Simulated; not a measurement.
## Run report: AlB2H5O, molecular dynamics

System: AlB2H5O.
Method: RKS PBE/6-31G*.

The geometry comes from this level: PBE0-D4/def2-TZVP. Figures and captions count atoms from 1; the log counts them from 0 in places.

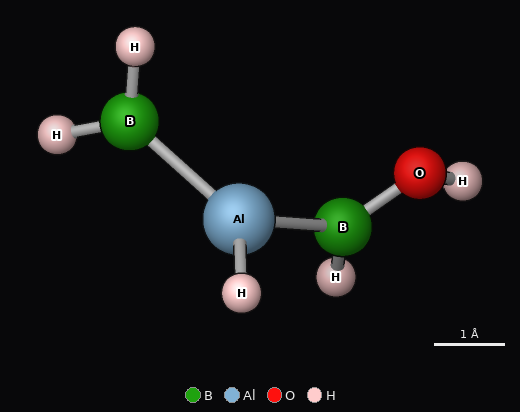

**Figure 1.** The structure as given in the input (ball-and-stick view, seen at a tilt). Sticks mark near contacts.

The input
```yaml
crystal:
  periodic: [false, false, false]
  atoms:
    - {symbol: B, position_ang: [-0.512778, 0.624481, -2.091496]}
    - {symbol: Al, position_ang: [0.414590, 0.820474, -0.203102]}
    - {symbol: B, position_ang: [0.009904, -0.509362, 1.440802]}
    - {symbol: O, position_ang: [0.724848, -1.657338, 1.557433]}
    - {symbol: H, position_ang: [-0.036624, -0.016106, -2.989404]}
    - {symbol: H, position_ang: [-1.574746, 1.122111, -2.353336]}
    - {symbol: H, position_ang: [1.417741, 2.049400, 0.020435]}
    - {symbol: H, position_ang: [-0.837011, -0.290510, 2.279977]}
    - {symbol: H, position_ang: [0.482477, -2.189550, 2.321692]}
basis:
  gaussian: {orbitals: "6-31G*"}
hamiltonian: {xc: {name: PBE}}
md: {timestep: 2 fs, n_steps: 30, ensemble: nvt_nose_hoover, temperature: 1000, initial_velocities: maxwell_boltzmann, seed: 479}
```

Hardware: 2 threads of Intel Xeon, 15 GiB of memory available, shared host.

Command:
```bash
dft run in.yaml --threads 2 --pin off --events-out ev --progress --plain --max-ram 4352MiB
```

The program's output
```
Functional definition: PBE
  name "PBE"
  cite "Perdew, Burke & Ernzerhof, Phys. Rev. Lett. 77, 3865 (1996) doi:10.1103/PhysRevLett.77.3865"
  parent pbe
  parameter kappa = 0.804
  parameter beta = 0.06672455060314922
  exchange = pbe_x(kappa = kappa, mu = beta*pi^2/3)
  correlation = pbe_c(beta = beta)
849 factors; their error is unknown
mean field evaluation 1: about -10062.5431 eV, gradient 4.9e1 eV
mean field evaluation 2: about -10047.2143 eV, gradient 1.0e2 eV
mean field evaluation 4: about -10067.6424 eV, gradient 3.4e0 eV
mean field evaluation 8: about -10067.6810 eV, gradient 1.2e-1 eV
mean field evaluation 16: about -10067.6297 eV, gradient 3.8e-5 eV
mean field -10067.62974265 eV, -369.9785689579 hartree, gradient 3.8e-5 eV, S^2 0.000000; 0 other end points of the search recorded, 0 dependent functions left out
the calculation of the forces begins
reference -10067.62978723 eV, -369.9785705961 hartree; 18, 18 occupied and 56, 56 virtual orbitals, 849 factors
md step     0: t =     0.00 fs  T =  1000.0 K  F+E_penalty+E_count = -10067.62974265 eV  E_kin = 0.904820 eV  conserved = -10066.72492266 eV  (25 SCF iters)
these checks for a lower state are left out or cut short: starts, cluster_reference, orbital_swaps, neighbouring_geometries, increment
849 factors; their error is unknown
mean field -10067.25614500 eV, -369.9648394975 hartree, gradient 1.6e-5 eV, S^2 0.000000; 0 other end points of the search recorded, 0 dependent functions left out
the calculation of the forces begins
reference -10067.25618916 eV, -369.9648411203 hartree; 18, 18 occupied and 56, 56 virtual orbitals, 849 factors
md step     1: t =     2.00 fs  T =   699.1 K  F+E_penalty+E_count = -10067.25614500 eV  E_kin = 0.632601 eV  conserved = -10066.62356288 eV  (27 SCF iters)
[... from here on the SCF iterations and repeated set-up lines of each step are left out, up to the last step ...]
md step     2: t =     4.00 fs  T =   683.1 K  F+E_penalty+E_count = -10067.28185015 eV  E_kin = 0.618066 eV  conserved = -10066.66395458 eV  (27 SCF iters)
md step     3: t =     6.00 fs  T =   700.0 K  F+E_penalty+E_count = -10067.33326121 eV  E_kin = 0.633378 eV  conserved = -10066.70036255 eV  (28 SCF iters)
md step     4: t =     8.00 fs  T =   495.0 K  F+E_penalty+E_count = -10067.08703179 eV  E_kin = 0.447924 eV  conserved = -10066.63998800 eV  (29 SCF iters)
md step     5: t =    10.00 fs  T =   503.4 K  F+E_penalty+E_count = -10067.08494665 eV  E_kin = 0.455523 eV  conserved = -10066.63081940 eV  (27 SCF iters)
md step     6: t =    12.00 fs  T =   594.9 K  F+E_penalty+E_count = -10067.17806426 eV  E_kin = 0.538238 eV  conserved = -10066.64198678 eV  (28 SCF iters)
md step     7: t =    14.00 fs  T =   608.2 K  F+E_penalty+E_count = -10067.23849018 eV  E_kin = 0.550315 eV  conserved = -10066.69135201 eV  (28 SCF iters)
md step     8: t =    16.00 fs  T =   439.0 K  F+E_penalty+E_count = -10066.93732313 eV  E_kin = 0.397189 eV  conserved = -10066.54434902 eV  (29 SCF iters)
md step     9: t =    18.00 fs  T =   640.4 K  F+E_penalty+E_count = -10067.21621345 eV  E_kin = 0.579461 eV  conserved = -10066.64225708 eV  (28 SCF iters)
md step    10: t =    20.00 fs  T =   359.3 K  F+E_penalty+E_count = -10066.88552791 eV  E_kin = 0.325110 eV  conserved = -10066.56725283 eV  (29 SCF iters)
md step    11: t =    22.00 fs  T =   400.4 K  F+E_penalty+E_count = -10066.95655403 eV  E_kin = 0.362318 eV  conserved = -10066.60226351 eV  (30 SCF iters)
md step    12: t =    24.00 fs  T =   473.8 K  F+E_penalty+E_count = -10066.95742272 eV  E_kin = 0.428715 eV  conserved = -10066.53830356 eV  (28 SCF iters)
md step    13: t =    26.00 fs  T =   657.1 K  F+E_penalty+E_count = -10067.26759536 eV  E_kin = 0.594574 eV  conserved = -10066.68486797 eV  (28 SCF iters)
md step    14: t =    28.00 fs  T =   347.9 K  F+E_penalty+E_count = -10066.86394092 eV  E_kin = 0.314791 eV  conserved = -10066.56313263 eV  (28 SCF iters)
md step    15: t =    30.00 fs  T =   491.5 K  F+E_penalty+E_count = -10067.07944656 eV  E_kin = 0.444761 eV  conserved = -10066.65066300 eV  (29 SCF iters)
md step    16: t =    32.00 fs  T =   360.7 K  F+E_penalty+E_count = -10066.91475451 eV  E_kin = 0.326361 eV  conserved = -10066.60656131 eV  (27 SCF iters)
md step    17: t =    34.00 fs  T =   302.7 K  F+E_penalty+E_count = -10066.93250742 eV  E_kin = 0.273897 eV  conserved = -10066.67864633 eV  (27 SCF iters)
md step    18: t =    36.00 fs  T =   361.0 K  F+E_penalty+E_count = -10066.94403249 eV  E_kin = 0.326640 eV  conserved = -10066.63947927 eV  (27 SCF iters)
md step    19: t =    38.00 fs  T =   586.7 K  F+E_penalty+E_count = -10067.19088070 eV  E_kin = 0.530826 eV  conserved = -10066.68530744 eV  (28 SCF iters)
md step    20: t =    40.00 fs  T =   483.9 K  F+E_penalty+E_count = -10067.07628757 eV  E_kin = 0.437877 eV  conserved = -10066.66742352 eV  (27 SCF iters)
md step    21: t =    42.00 fs  T =   506.5 K  F+E_penalty+E_count = -10067.11246815 eV  E_kin = 0.458285 eV  conserved = -10066.68688125 eV  (27 SCF iters)
md step    22: t =    44.00 fs  T =   585.0 K  F+E_penalty+E_count = -10067.17546936 eV  E_kin = 0.529339 eV  conserved = -10066.68311262 eV  (28 SCF iters)
md step    23: t =    46.00 fs  T =   371.5 K  F+E_penalty+E_count = -10066.93821679 eV  E_kin = 0.336154 eV  conserved = -10066.64296845 eV  (30 SCF iters)
md step    24: t =    48.00 fs  T =   353.9 K  F+E_penalty+E_count = -10066.95245045 eV  E_kin = 0.320239 eV  conserved = -10066.67627782 eV  (29 SCF iters)
md step    25: t =    50.00 fs  T =   486.8 K  F+E_penalty+E_count = -10067.00913552 eV  E_kin = 0.440508 eV  conserved = -10066.61658016 eV  (29 SCF iters)
md step    26: t =    52.00 fs  T =   658.6 K  F+E_penalty+E_count = -10067.21117672 eV  E_kin = 0.595883 eV  conserved = -10066.66878560 eV  (28 SCF iters)
md step    27: t =    54.00 fs  T =   516.0 K  F+E_penalty+E_count = -10066.98928158 eV  E_kin = 0.466862 eV  conserved = -10066.58177929 eV  (29 SCF iters)
md step    28: t =    56.00 fs  T =   791.3 K  F+E_penalty+E_count = -10067.32950513 eV  E_kin = 0.716005 eV  conserved = -10066.67964878 eV  (28 SCF iters)
md step    29: t =    58.00 fs  T =   639.8 K  F+E_penalty+E_count = -10067.06670066 eV  E_kin = 0.578925 eV  conserved = -10066.56152690 eV  (27 SCF iters)
these checks for a lower state are left out or cut short: starts, cluster_reference, orbital_swaps, neighbouring_geometries, increment
849 factors; their error is unknown
mean field -10067.11806956 eV, -369.9597653184 hartree, gradient 1.4e-5 eV, S^2 0.000000; 0 other end points of the search recorded, 0 dependent functions left out
the calculation of the forces begins
reference -10067.11811390 eV, -369.9597669481 hartree; 18, 18 occupied and 56, 56 virtual orbitals, 849 factors
849 factors; their error is unknown
mean field evaluation 256: about -10067.1705 eV, gradient 2.7e-1 eV
mean field -10067.11806956 eV, -369.9597653184 hartree, gradient 1.4e-5 eV, S^2 0.000000; 1 other end points of the search recorded, 0 dependent functions left out
the calculation of the forces begins
reference -10067.11811390 eV, -369.9597669481 hartree; 18, 18 occupied and 56, 56 virtual orbitals, 849 factors
md step    30: t =    60.00 fs  T =   616.6 K  F+E_penalty+E_count = -10067.11806956 eV  E_kin = 0.557886 eV  conserved = -10066.64080600 eV  (28 SCF iters)
```

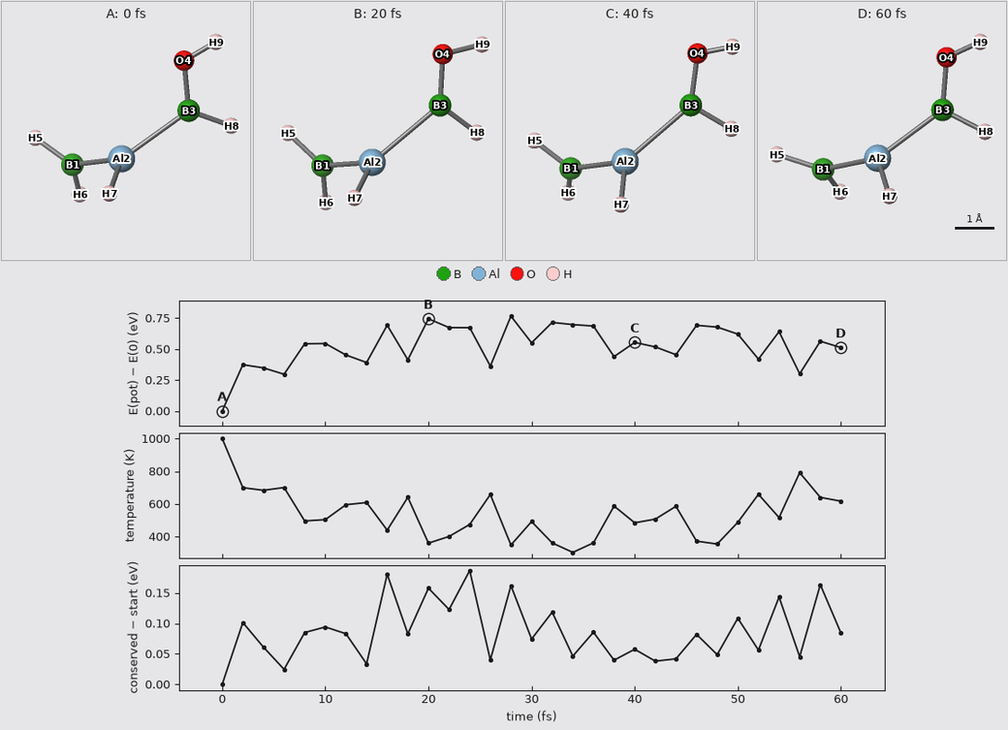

**Figure 2.** Frames of the molecular dynamics (ball-and-stick, seen at a tilt) above the curves, on which the letters mark them. The trajectory kept here has 31 frames over 60 fs. The temperature starts at 1000 K, ranges from 303 to 1000 K and averages 507 K over the second half. The potential energy ends 0.512 eV above its first value. The conserved quantity stays within 0.19 eV. After an unweighted best fit of the last frame on the first, the root-mean-square displacement is 0.37 Å, and H8 has moved furthest (0.60 Å).

```
Total energy: -10067.11811390 eV, -369.9597669481 hartree
Atom 0 at    -0.459688     0.761658    -2.224750 Å, force    -1.580885    -0.030277    -1.007217 eV/Å
Atom 1 at     0.354168     0.788451    -0.250614 Å, force    -0.445926    -0.608467    -0.490526 eV/Å
Atom 2 at     0.173896    -0.484463     1.437980 Å, force    -0.091059    -1.291690     1.864470 eV/Å
Atom 3 at     0.672886    -1.755638     1.691331 Å, force     0.216854     0.035738    -0.222083 eV/Å
Atom 4 at     0.087256     0.451800    -3.330025 Å, force    -0.484640     0.328949     1.100681 eV/Å
Atom 5 at    -1.789563     0.991556    -2.355286 Å, force     2.156957    -0.317293     0.189287 eV/Å
Atom 6 at     0.956598     2.020767     0.479800 Å, force     0.464852     0.911944     0.103806 eV/Å
Atom 7 at    -0.333575     0.021633     2.470550 Å, force     0.044544     0.129978    -0.682247 eV/Å
Atom 8 at     0.645159    -2.131161     2.620196 Å, force    -0.280696     0.841118    -0.856171 eV/Å
Dipole moment:     0.042338    -0.241228     0.273623 e Å
```

Trajectory as extended XYZ (Å, eV, eV/Å), 11 of the 31 frames kept, from step=0 to step=30
```
9
Properties=species:S:1:pos:R:3:forces:R:3 step=0 time_fs=0.0 energy=-10067.62974 temperature=1000.0
B    -0.5128    0.6245   -2.0915    0.1136   0.0641   0.1863
Al    0.4146    0.8205   -0.2031   -0.1208  -0.1666  -0.0784
B     0.0099   -0.5094    1.4408   -0.1598   0.2700   0.0272
O     0.7248   -1.6573    1.5574    0.5933   0.0315  -0.7649
H    -0.0366   -0.0161   -2.9894    0.0768  -0.1309  -0.1788
H    -1.5747    1.1221   -2.3533   -0.2115   0.0778  -0.0614
H     1.4177    2.0494    0.0204    0.1545   0.1844   0.0493
H    -0.8370   -0.2905    2.2800   -0.1719   0.0827   0.1242
H     0.4825   -2.1896    2.3217   -0.2744  -0.4130   0.6966
9
Properties=species:S:1:pos:R:3:forces:R:3 step=3 time_fs=6.0 energy=-10067.33326 temperature=700.0
B    -0.4800    0.6465   -2.0739   -1.3775   0.0467  -1.2284
Al    0.3858    0.8544   -0.2355    0.1589  -0.5848   0.5538
B     0.0509   -0.5099    1.4123    0.3249  -1.3380   1.6082
O     0.7269   -1.7204    1.6298    0.7527   1.7584  -2.7032
H    -0.0690   -0.0448   -2.9896    0.1738   0.0724   0.1752
H    -1.5736    1.1551   -2.4355    0.7543  -0.2356   0.3944
H     1.3812    2.0664   -0.1114    0.3717   0.4695   0.1777
H    -0.6924   -0.3380    2.3809   -0.3637   0.5197  -0.5209
H     0.3514   -2.2997    2.2704   -0.7952  -0.7082   1.5432
9
Properties=species:S:1:pos:R:3:forces:R:3 step=6 time_fs=12.0 energy=-10067.17806 temperature=594.9
B    -0.4705    0.6629   -2.0856   -1.4030   0.0539  -1.3152
Al    0.3602    0.8819   -0.2609    1.3930   0.1102   1.1655
B     0.1017   -0.5464    1.4285    0.1203  -0.2908   0.9676
O     0.7333   -1.7683    1.6709   -2.0001  -0.8539   0.7647
H    -0.0335   -0.0654   -2.9596    0.0932   0.1362   0.1246
H    -1.5385    1.2041   -2.4508    0.6627  -0.2945   0.2435
H     1.4394    2.2052   -0.1853   -0.5619  -0.6272   0.1161
H    -0.6797   -0.2272    2.3374   -0.1014   0.0312  -0.4946
H     0.1492   -2.3389    2.3527    1.7971   1.7347  -1.5720
9
Properties=species:S:1:pos:R:3:forces:R:3 step=9 time_fs=18.0 energy=-10067.21621 temperature=640.4
B    -0.4869    0.6727   -2.1288   -0.4404   0.1895  -0.0047
Al    0.3506    0.9091   -0.2722    0.8646  -1.0360   0.9888
B     0.1591   -0.5909    1.4698   -0.1413   1.5919  -1.2127
O     0.7235   -1.8088    1.6970   -1.5989  -0.4995   1.3048
H     0.0471   -0.0627   -2.9108    0.0070  -0.0674  -0.3451
H    -1.4837    1.2674   -2.4570   -0.0890  -0.1412  -0.2868
H     1.3455    2.1785   -0.2165    0.0304   0.1519   0.1751
H    -0.7228   -0.1054    2.1618   -0.0514  -0.5434   0.4282
H     0.1240   -2.2128    2.4270    1.4190   0.3541  -1.0478
9
Properties=species:S:1:pos:R:3:forces:R:3 step=12 time_fs=24.0 energy=-10066.95742 temperature=473.8
B    -0.5073    0.6819   -2.1730   -0.8907   0.5196  -0.6012
Al    0.3517    0.9232   -0.2710    0.3347  -1.5331   0.6666
B     0.2111   -0.5908    1.4774   -0.9326   0.9921  -1.1308
O     0.6979   -1.8449    1.7293    2.4415   2.5739  -4.3075
H     0.1144   -0.0607   -2.9531   -0.5230   0.4817   0.1920
H    -1.5494    1.3301   -2.5769    1.2080  -0.9872   0.2585
H     1.2609    2.2053   -0.1882    0.3139   0.5486   0.1692
H    -0.7687   -0.1554    2.1103    0.4463  -0.4330   0.3668
H     0.2877   -2.1603    2.4579   -2.3981  -2.1624   4.3865
9
Properties=species:S:1:pos:R:3:forces:R:3 step=15 time_fs=30.0 energy=-10067.07945 temperature=491.5
B    -0.5381    0.6991   -2.2216    0.7211   0.0843   1.1964
Al    0.3582    0.9198   -0.2614    0.5713  -0.1918   0.2297
B     0.2352   -0.5632    1.4536   -0.8073  -1.3082   0.2573
O     0.6795   -1.8641    1.7500    0.3188   0.5006   0.6617
H     0.0683    0.0410   -2.9856    0.5236  -0.5457  -0.5401
H    -1.4580    1.2145   -2.7119   -1.0485   0.4954  -0.2452
H     1.2519    2.3673   -0.1056   -0.4454  -0.7347   0.0156
H    -0.7029   -0.3116    2.1845   -0.0550   0.7177   0.2445
H     0.3779   -2.2366    2.6594    0.2214   0.9823  -1.8200
9
Properties=species:S:1:pos:R:3:forces:R:3 step=18 time_fs=36.0 energy=-10066.94403 temperature=361.0
B    -0.5488    0.7151   -2.2479   -0.6098   0.1946  -1.2904
Al    0.3710    0.9120   -0.2487   -0.2776  -0.7424  -0.2086
B     0.2319   -0.5714    1.4376   -1.0604  -0.9173   1.2706
O     0.6744   -1.8611    1.7563    0.1520   0.1236   1.2153
H     0.1084    0.0509   -3.1054   -0.3937   0.4750   0.7526
H    -1.6101    1.2137   -2.8696    1.4260  -0.6738   1.2599
H     1.1226    2.3289   -0.0119    0.0329  -0.0933   0.0733
H    -0.6164   -0.2602    2.3162    0.3977   0.5938  -0.5336
H     0.4209   -2.1810    2.7250    0.3328   1.0399  -2.5392
9
Properties=species:S:1:pos:R:3:forces:R:3 step=21 time_fs=42.0 energy=-10067.11247 temperature=506.5
B    -0.5622    0.7344   -2.2935    2.0256  -0.3143   2.3666
Al    0.3801    0.8936   -0.2388   -0.9852  -1.4306  -0.7313
B     0.1999   -0.6057    1.4527    0.1062   1.3510  -0.6143
O     0.6829   -1.8403    1.7474    0.6058   0.4966  -2.1313
H     0.0899    0.1501   -3.0653    0.7388  -0.5698  -0.7815
H    -1.5307    1.0904   -2.7366   -2.1940   0.8565  -0.6416
H     1.0091    2.2784    0.1173    0.4291   0.5952   0.2481
H    -0.4303   -0.0209    2.3237   -0.1805  -0.1708   0.1655
H     0.3954   -2.0227    2.6203   -0.5459  -0.8138   2.1197
9
Properties=species:S:1:pos:R:3:forces:R:3 step=24 time_fs=48.0 energy=-10066.95245 temperature=353.9
B    -0.5381    0.7474   -2.2920   -0.7685   0.0017  -0.2338
Al    0.3782    0.8594   -0.2371   -0.4405   0.1677  -0.3267
B     0.1673   -0.5998    1.4561    0.6123   2.1059  -0.7105
O     0.6929   -1.8157    1.7287   -0.4804   0.0325  -0.2400
H     0.1921    0.1652   -3.1536   -0.8264   0.6082   0.5301
H    -1.7834    1.1120   -2.6665    2.1389  -0.6401   0.5767
H     1.0089    2.3584    0.3074   -0.2035  -0.8540  -0.2871
H    -0.2799    0.1596    2.3422   -0.2456  -0.8396   0.0140
H     0.3791   -1.9958    2.6275    0.2137  -0.5824   0.6774
9
Properties=species:S:1:pos:R:3:forces:R:3 step=27 time_fs=54.0 energy=-10066.98928 temperature=516.0
B    -0.5222    0.7599   -2.2830    3.1870  -0.5846   2.3288
Al    0.3698    0.8249   -0.2403   -0.5357  -0.0341  -0.5374
B     0.1546   -0.5364    1.4396    1.1365  -0.5783   0.4299
O     0.6905   -1.7902    1.7110   -1.1793  -0.3350   2.1578
H     0.1110    0.3167   -3.1561    0.5213  -0.2910  -0.9284
H    -1.5766    0.9938   -2.4596   -3.3142   0.8181  -0.6547
H     0.9636    2.2036    0.4191    0.0809  -0.1534  -0.1969
H    -0.2260    0.1093    2.3879   -0.5701   0.0163   0.2456
H     0.4740   -2.1212    2.7124    0.6737   1.1420  -2.8446
9
Properties=species:S:1:pos:R:3:forces:R:3 step=30 time_fs=60.0 energy=-10067.11807 temperature=616.6
B    -0.4597    0.7617   -2.2247   -1.5809  -0.0303  -1.0072
Al    0.3542    0.7885   -0.2506   -0.4459  -0.6085  -0.4905
B     0.1739   -0.4845    1.4380   -0.0911  -1.2917   1.8645
O     0.6729   -1.7556    1.6913    0.2169   0.0357  -0.2221
H     0.0873    0.4518   -3.3300   -0.4846   0.3289   1.1007
H    -1.7896    0.9916   -2.3553    2.1570  -0.3173   0.1893
H     0.9566    2.0208    0.4798    0.4649   0.9119   0.1038
H    -0.3336    0.0216    2.4705    0.0445   0.1300  -0.6822
H     0.6452   -2.1312    2.6202   -0.2807   0.8411  -0.8562
```

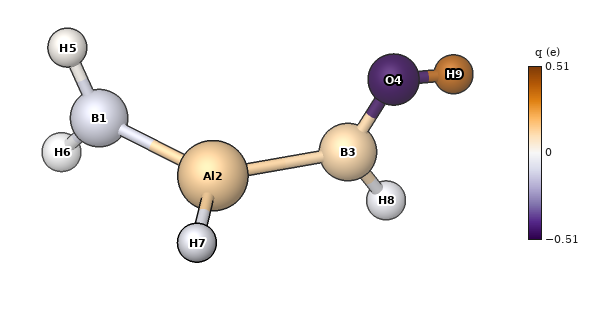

**Figure 3.** Mulliken charges, as the colour of each atom (ball-and-stick view, seen at a tilt; atoms are numbered from 1 in the order of the input). By element: B −0.10 to +0.13, Al +0.14, O −0.49 and H −0.05 to +0.41 e.

Results in brief

| quantity | value |
| --- | --- |
| outcome | finished |
| mean temperature over the second half | 507 K |
| trajectory | 30 steps, 60 fs |
| ensemble | nvt_nose_hoover |
| temperature in the input | 1000 K |
| time step | 2 fs |
| potential energy (last step) | −10067.1181 eV |
| SCF solution under orbital rotations (last step) | stable |
| largest force (length of the vector) (last step) | 2.270 eV/Å |
| dipole moment (last step) | 1.76 D |
| wall time | 42 s (CPU time 76 s) |
| peak memory | 0.13 GiB |

Notes

So short a trajectory is not equilibrated. The mean temperature stays far from the 1000 K of the thermostat over the second half: the run isn't equilibrated.
